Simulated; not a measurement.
**C₂H₅AlBrF: a spread of methods and bases**

Aim: run C₂H₅AlBrF under a spread of inputs, and see what each costs and gives.

Computed with an electronic-structure code, Gaussian basis. Level: the settings change from run to run.

**1. The molecule**

The structure was relaxed beforehand with PBE0-D4 in a triple-zeta def2 set.

SMILES `C[CH2][Al]([F])[Br]`, 10 atoms, charge 0, spin multiplicity 1.

Atoms are counted from 1 here; the program's logs count them from 0.

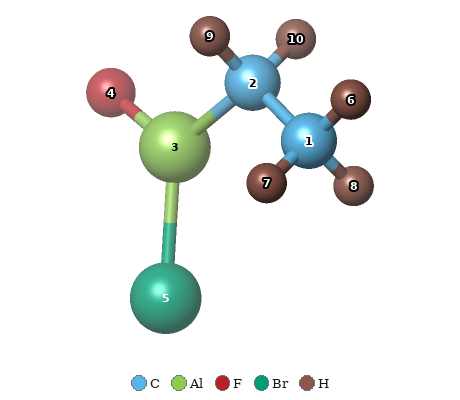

The geometry (carbon blue, aluminium green, fluorine red, bromine teal, hydrogen brown); atoms are numbered from 1 in the order of the file.

**2. PBEsol/cc-pVTZ-DK**

Set apart from the defaults: D4 dispersion.

Contents of in.yaml:

```yaml
crystal:
  periodic: [false, false, false]
  atoms:
    - {symbol: C, position_ang: [-0.391949, 0.669744, 1.074056]}
    - {symbol: C, position_ang: [0.650304, 0.305736, 0.018469]}
    - {symbol: Al, position_ang: [0.100344, -1.005041, -1.300674]}
    - {symbol: F, position_ang: [1.130855, -1.488372, -2.489779]}
    - {symbol: Br, position_ang: [-1.942201, -1.947604, -1.311446]}
    - {symbol: H, position_ang: [-0.005702, 1.412267, 1.777637]}
    - {symbol: H, position_ang: [-1.296433, 1.084721, 0.623437]}
    - {symbol: H, position_ang: [-0.701254, -0.202189, 1.654952]}
    - {symbol: H, position_ang: [0.974749, 1.197223, -0.532587]}
    - {symbol: H, position_ang: [1.564286, -0.077684, 0.488836]}
basis:
  gaussian: {orbitals: cc-pVTZ-DK}
hamiltonian: {xc: {name: PBEsol}, dispersion: d4}
output: {forces: true}
```

The run is started by

```console
$ dft run in.yaml --threads 4 --pin off --events-out ev --progress --plain --max-ram 10444MiB
```

Log, cut to the lines that bear on the results:

```text
Functional definition: PBEsol
  name "PBEsol"
  cite "Perdew et al., Phys. Rev. Lett. 100, 136406 (2008) doi:10.1103/PhysRevLett.100.136406"
  cite "Perdew, Burke & Ernzerhof, Phys. Rev. Lett. 77, 3865 (1996) doi:10.1103/PhysRevLett.77.3865"
  parent pbesol
[...]
1423 factors; their error is unknown
[...]
mean field -82313.75752391 eV, -3024.9747947349 hartree, gradient 3.5e-5 eV, S^2 0.000000; 0 other end points of the search recorded, 0 dependent functions left out
[...]
reference -82313.75756937 eV, -3024.9747964055 hartree; 37, 37 occupied and 200, 200 virtual orbitals, 1423 factors
Total energy: -82313.83034000 eV, -3024.9774706769 hartree
Relativity: scalar
Atom 0 at    -0.391949     0.669744     1.074056 Å, force     0.169900    -0.091631    -0.212165 eV/Å
Atom 1 at     0.650304     0.305736     0.018469 Å, force    -0.231912    -0.019543     0.109434 eV/Å
Atom 2 at     0.100344    -1.005041    -1.300674 Å, force    -0.356937     0.156392     0.398404 eV/Å
Atom 3 at     1.130855    -1.488372    -2.489779 Å, force     0.399574    -0.198746    -0.475406 eV/Å
Atom 4 at    -1.942201    -1.947604    -1.311446 Å, force    -0.080038    -0.036664     0.000034 eV/Å
Atom 5 at    -0.005702     1.412267     1.777637 Å, force     0.105208     0.206472     0.196696 eV/Å
Atom 6 at    -1.296433     1.084721     0.623437 Å, force    -0.251909     0.106849    -0.114780 eV/Å
Atom 7 at    -0.701254    -0.202189     1.654952 Å, force    -0.094635    -0.232780     0.157297 eV/Å
Atom 8 at     0.974749     1.197223    -0.532587 Å, force     0.093349     0.221565    -0.163265 eV/Å
Atom 9 at     1.564286    -0.077684     0.488836 Å, force     0.247400    -0.111914     0.103751 eV/Å
Dipole moment:     0.102116     0.313924     0.332926 e Å
```

It took 3 s on 4 threads of Arm Neoverse V2, shared host.

Largest force 0.652 eV/Å, dipole 2.25 D.

**3. B97/pcseg-2**

Options: high accuracy.

Edit in.yaml of step 2 so:

```diff
@@ -14,4 +14,5 @@
 basis:
-  gaussian: {orbitals: cc-pVTZ-DK}
-hamiltonian: {xc: {name: PBEsol}, dispersion: d4}
+  gaussian: {orbitals: pcseg-2}
+hamiltonian: {xc: {name: B97}}
+accuracy: high
 output: {forces: true}
```

Launched as before.

Log, cut to the lines that bear on the results:

```text
Functional definition: B97
  name "B97"
  cite "Becke, J. Chem. Phys. 107, 8554 (1997) doi:10.1063/1.475007"
[...]
      + integral(e_c_pw_opposite_spin*poly(b97_u_opposite, cos0, cos1, cos2))
4205 factors; integrals over basis functions are off by at most 2.5e-8 eV
[...]
mean field -81517.73259608 eV, -2995.7214182021 hartree, gradient 4.1e-8 eV, S^2 0.000000; 0 other end points of the search recorded, 0 dependent functions left out
[...]
reference -81517.73259927 eV, -2995.7214183195 hartree; 37, 37 occupied and 200, 200 virtual orbitals, 4205 factors
Total energy: -81517.73259927 eV, -2995.7214183195 hartree
Atom 0 at    -0.391949     0.669744     1.074056 Å, force    -0.176436     0.082777     0.205327 eV/Å
Atom 1 at     0.650304     0.305736     0.018469 Å, force     0.205692    -0.021613    -0.145733 eV/Å
Atom 2 at     0.100344    -1.005041    -1.300674 Å, force    -0.038890    -0.006800     0.013723 eV/Å
Atom 3 at     1.130855    -1.488372    -2.489779 Å, force     0.117513    -0.042329    -0.119788 eV/Å
Atom 4 at    -1.942201    -1.947604    -1.311446 Å, force    -0.128870    -0.072091    -0.016358 eV/Å
Atom 5 at    -0.005702     1.412267     1.777637 Å, force    -0.003128     0.014921     0.020241 eV/Å
Atom 6 at    -1.296433     1.084721     0.623437 Å, force    -0.013705     0.016355     0.006260 eV/Å
Atom 7 at    -0.701254    -0.202189     1.654952 Å, force    -0.004795    -0.002721     0.021353 eV/Å
Atom 8 at     0.974749     1.197223    -0.532587 Å, force     0.014617     0.030468    -0.004261 eV/Å
Atom 9 at     1.564286    -0.077684     0.488836 Å, force     0.028001     0.001034     0.019236 eV/Å
Dipole moment:     0.102007     0.320662     0.341336 e Å
```

Wall time 41 s (4 threads of Arm Neoverse V2, shared host); peak memory 1.9 GiB.

Largest force 0.283 eV/Å, dipole 2.30 D.

**4. B2PLYP/x2c-TZVPPall**

This run has atoms shaken by 0.15 Å.

Contents of in.yaml:

```yaml
crystal:
  periodic: [false, false, false]
  atoms:
    - {symbol: C, position_ang: [-0.567300, 0.673282, 1.367923]}
    - {symbol: C, position_ang: [0.831333, 0.179621, 0.025449]}
    - {symbol: Al, position_ang: [0.249968, -1.203800, -1.413738]}
    - {symbol: F, position_ang: [1.513803, -1.797620, -2.501397]}
    - {symbol: Br, position_ang: [-1.785684, -1.665525, -1.271014]}
    - {symbol: H, position_ang: [0.209889, 1.394505, 2.060982]}
    - {symbol: H, position_ang: [-1.461917, 1.037389, 0.573465]}
    - {symbol: H, position_ang: [-0.648841, -0.002106, 1.474332]}
    - {symbol: H, position_ang: [0.922837, 1.156975, -0.707530]}
    - {symbol: H, position_ang: [1.417371, -0.266825, 0.381799]}
basis:
  gaussian: {orbitals: x2c-TZVPPall}
hamiltonian: {xc: {name: B2PLYP}}
```

The command is unchanged.

Log, cut to the lines that bear on the results:

```text
Functional definition: B2PLYP
  name "B2PLYP"
  cite "Grimme, J. Chem. Phys. 124, 034108 (2006) doi:10.1063/1.2148954"
  cite "Becke, Phys. Rev. A 38, 3098 (1988) doi:10.1103/PhysRevA.38.3098"
  cite "Lee, Yang & Parr, Phys. Rev. B 37, 785 (1988) doi:10.1103/PhysRevB.37.785"
[...]
1525 factors; integrals over basis functions are off by at most 1.1e-3 eV
[...]
mean field -82372.69143546 eV, -3027.1405760374 hartree, gradient 3.6e-6 eV, S^2 0.000000; 0 other end points of the search recorded, 0 dependent functions left out
17 core orbitals not correlated: weight in the atoms' cores, before any rotation towards them, 0.999 or more for the frozen orbitals, at most 0.000 for the correlated occupied ones
reference -82372.69161357 eV, -3027.1405825830 hartree; 20, 20 occupied and 216, 216 virtual orbitals, 1525 factors
second order -31.96833202 eV of doubles, -0.00000000 eV of singles
Total energy: -82381.32306322 eV, -3027.4577825069 hartree
Relativity: scalar
```

Wall time 7 s (4 threads of Arm Neoverse V2, shared host); peak memory 0.7 GiB.

**5. revPBE0/6-31G**

Options: D3(BJ) with three-body dispersion, relativity set to scalar.

Contents of in.yaml:

```yaml
crystal:
  periodic: [false, false, false]
  atoms:
    - {symbol: C, position_ang: [-0.391949, 0.669744, 1.074056]}
    - {symbol: C, position_ang: [0.650304, 0.305736, 0.018469]}
    - {symbol: Al, position_ang: [0.100344, -1.005041, -1.300674]}
    - {symbol: F, position_ang: [1.130855, -1.488372, -2.489779]}
    - {symbol: Br, position_ang: [-1.942201, -1.947604, -1.311446]}
    - {symbol: H, position_ang: [-0.005702, 1.412267, 1.777637]}
    - {symbol: H, position_ang: [-1.296433, 1.084721, 0.623437]}
    - {symbol: H, position_ang: [-0.701254, -0.202189, 1.654952]}
    - {symbol: H, position_ang: [0.974749, 1.197223, -0.532587]}
    - {symbol: H, position_ang: [1.564286, -0.077684, 0.488836]}
basis:
  gaussian: {orbitals: 6-31G}
hamiltonian: {xc: {name: revPBE0}, dispersion: d3bjatm, pseudopotentials: {relativity: scalar}}
```

Launched as before.

Log, cut to the lines that bear on the results:

```text
Functional definition: revPBE0
  name "revPBE0"
  cite "Zhang & Yang, Phys. Rev. Lett. 80, 890 (1998) doi:10.1103/PhysRevLett.80.890"
  cite "Adamo & Barone, J. Chem. Phys. 110, 6158 (1999) doi:10.1063/1.478522"
  cite "Perdew, Burke & Ernzerhof, Phys. Rev. Lett. 77, 3865 (1996) doi:10.1103/PhysRevLett.77.3865"
[...]
893 factors; integrals over basis functions are off by at most 1.8e-4 eV
[...]
mean field -82195.04822316 eV, -3020.6123083963 hartree, gradient 4.6e-5 eV, S^2 0.000000; 0 other end points of the search recorded, 0 dependent functions left out
reference -82195.04826238 eV, -3020.6123098377 hartree; 37, 37 occupied and 42, 42 virtual orbitals, 893 factors
Total energy: -82195.49076053 eV, -3020.6285713447 hartree
Relativity: scalar
```

Wall time 1.1 s (4 threads of Arm Neoverse V2, shared host).

**6. revPBE/ANO-RCC-VTZP**

This run has atoms shaken by 0.08 Å.

Contents of in.yaml:

```yaml
crystal:
  periodic: [false, false, false]
  atoms:
    - {symbol: C, position_ang: [-0.418757, 0.507448, 1.101740]}
    - {symbol: C, position_ang: [0.592659, 0.253673, 0.066696]}
    - {symbol: Al, position_ang: [0.112934, -1.029895, -1.334813]}
    - {symbol: F, position_ang: [1.221050, -1.359903, -2.547884]}
    - {symbol: Br, position_ang: [-1.991578, -2.100817, -1.229773]}
    - {symbol: H, position_ang: [-0.075940, 1.500358, 1.796681]}
    - {symbol: H, position_ang: [-1.223114, 1.158900, 0.605531]}
    - {symbol: H, position_ang: [-0.758883, -0.210896, 1.456402]}
    - {symbol: H, position_ang: [1.033516, 1.240427, -0.557487]}
    - {symbol: H, position_ang: [1.425400, -0.202193, 0.370877]}
basis:
  gaussian: {orbitals: ANO-RCC-VTZP}
hamiltonian: {xc: {name: revPBE}}
output: {forces: true}
```

Same command.

Log, cut to the lines that bear on the results:

```text
Functional definition: revPBE
  name "revPBE"
  cite "Zhang & Yang, Phys. Rev. Lett. 80, 890 (1998) doi:10.1103/PhysRevLett.80.890"
  cite "Perdew, Burke & Ernzerhof, Phys. Rev. Lett. 77, 3865 (1996) doi:10.1103/PhysRevLett.77.3865"
[...]
1709 factors; their error is unknown
[...]
mean field -82401.77714448 eV, -3028.2094561291 hartree, gradient 1.5e-5 eV, S^2 0.000000; 0 other end points of the search recorded, 0 dependent functions left out
[...]
reference -82401.77723497 eV, -3028.2094594544 hartree; 37, 37 occupied and 200, 200 virtual orbitals, 1709 factors
Total energy: -82401.77723497 eV, -3028.2094594544 hartree
Relativity: scalar
Atom 0 at    -0.418757     0.507448     1.101740 Å, force     4.438033    16.781944    -5.231713 eV/Å
Atom 1 at     0.592659     0.253673     0.066696 Å, force    -1.027856     3.125017    -4.207960 eV/Å
Atom 2 at     0.112934    -1.029895    -1.334813 Å, force    -1.033373    -0.200885    -0.050785 eV/Å
Atom 3 at     1.221050    -1.359903    -2.547884 Å, force    -0.021972    -0.140328    -0.110580 eV/Å
Atom 4 at    -1.991578    -2.100817    -1.229773 Å, force     0.791137     0.279580    -0.168435 eV/Å
Atom 5 at    -0.075940     1.500358     1.796681 Å, force    -0.444559    -3.071408    -0.682498 eV/Å
Atom 6 at    -1.223114     1.158900     0.605531 Å, force     0.229029    -1.313587     0.403279 eV/Å
Atom 7 at    -0.758883    -0.210896     1.456402 Å, force    -5.593788   -11.511808     6.657572 eV/Å
Atom 8 at     1.033516     1.240427    -0.557487 Å, force    -1.237617    -2.184791     1.577685 eV/Å
Atom 9 at     1.425400    -0.202193     0.370877 Å, force     3.900965    -1.763735     1.813435 eV/Å
Dipole moment:     0.126214     0.300125     0.303254 e Å
```

It took 7 s on 4 threads of Arm Neoverse V2, shared host.

Largest force 18.130 eV/Å, dipole 2.14 D.

[end of part 1 of 2]
